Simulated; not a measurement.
## CuS (F-43m): vibrational entropy S against temperature, fitted and tested on a withheld row

System: CuS (F-43m), 1 Cu and 1 S in the cell. Cell as run: a = 3.586, b = 3.586, c = 3.586 Å, angles 60.0, 60.0, 60.0°, 2 atoms. From the study “Lattice dynamics of CuS (F-43m)”.

Method: DFT PBEsol+D3(BJ), scalar-relativistic, plane waves, PAW. Settings shared by all rows: cutoff 420 eV, 12×12×12 k-mesh, 4×4×4 q-mesh, Methfessel-Paxton occupations, smearing width 0.15 eV. The phonon runs are without spin polarisation, although the cell has an odd electron count. These are harmonic frequencies at zero temperature: anharmonic shifts, linewidths and thermal expansion are left out.

Harmonic thermodynamic functions per atom, from the density of states. Interpolated from a 4×4×4 q mesh.

The table, with one value held back:

| temperature (K) | vibrational entropy S (J/mol-atom/K) |
| --- | --- |
| 0 | 0.00 |
| 50 | 3.83 |
| 100 | 10.25 |
| 200 | 21.55 |
| 300 | 30.12 |
| 400 | 36.70 |
| 500 | 41.99 |
| 600 | ? |
| 700 | 50.13 |
| 800 | 53.40 |
| 900 | 56.29 |
| 1000 | 58.89 |

**Question.** What vibrational entropy S should the row at temperature = 600 K hold? Fit a suitable law to the other rows.

**Law.** At high temperature the harmonic entropy is S = 3R [ln(T/θ₀) + 1] + b/T², with kθ₀ the geometric mean of ħω, so S − 3R ln T is a straight line in 1/T² (3R = 24.943 J/(mol K), T in K). Only rows from 300 K up are used. In symbols, S − 3R ln T = c0 + c1 (10⁴/T²), with vibrational entropy S in J/mol-atom/K.

**Fit.** Least squares on 7 rows: the means are 0.0388556 for 10⁴/T² and -113.048 for S − 3R ln T; the sums about the means are Sxx = 0.00819644 and Sxy = 0.102276. So c1 = Sxy/Sxx = 12.4781 and c0 = -113.048 − c1 × 0.0388556 = -113.533.

| temperature (K) | 10⁴/T² | S − 3R ln T | computed | fit | computed − fit |
| --- | --- | --- | --- | --- | --- |
| 300 | 0.11111 | -112.1517 | 30.12 | 30.125 | -0.005 |
| 400 | 0.0625 | -112.7475 | 36.70 | 36.694 | 0.006 |
| 500 | 0.04 | -113.0235 | 41.99 | 41.980 | 0.010 |
| 700 | 0.020408 | -113.2762 | 50.13 | 50.128 | 0.002 |
| 800 | 0.015625 | -113.3369 | 53.40 | 53.399 | 0.001 |
| 900 | 0.012346 | -113.3849 | 56.29 | 56.296 | -0.006 |
| 1000 | 0.01 | -113.4129 | 58.89 | 58.895 | -0.005 |

The intercept is 3R (1 − ln θ₀), so θ₀ = exp(1 − c0/3R) = 258 K, or 179 cm⁻¹.

**Prediction.** At temperature = 600 K, 10⁴/T² = 0.027778, the fit gives S − 3R ln T = -113.1864, so the law predicts 46.375 J/mol-atom/K. The computed value is 46.38 J/mol-atom/K, within one unit of its last digit of the prediction. The row lies between fitted rows, so this is an interpolation.

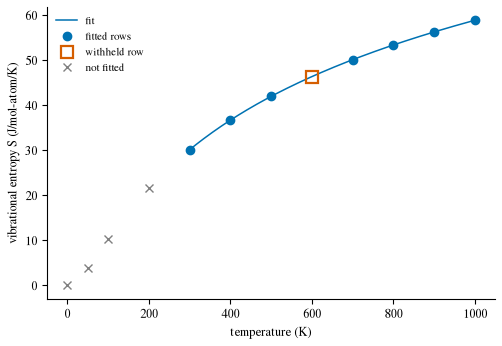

The rows, the fitted law and the withheld row.

Cost of the run (DFPT phonons, PBEsol+D3(BJ), CuS, 2 atoms, k-mesh 12×12×12, cutoff 420 eV, q-mesh 4×4×4): 3.3 min of wall time on 4 threads of Arm Neoverse V1, shared host.

[Hosts, paths, dates, database ids (printed as entryN), source tags and the programs' standing remarks are cut or masked in the printed files.]
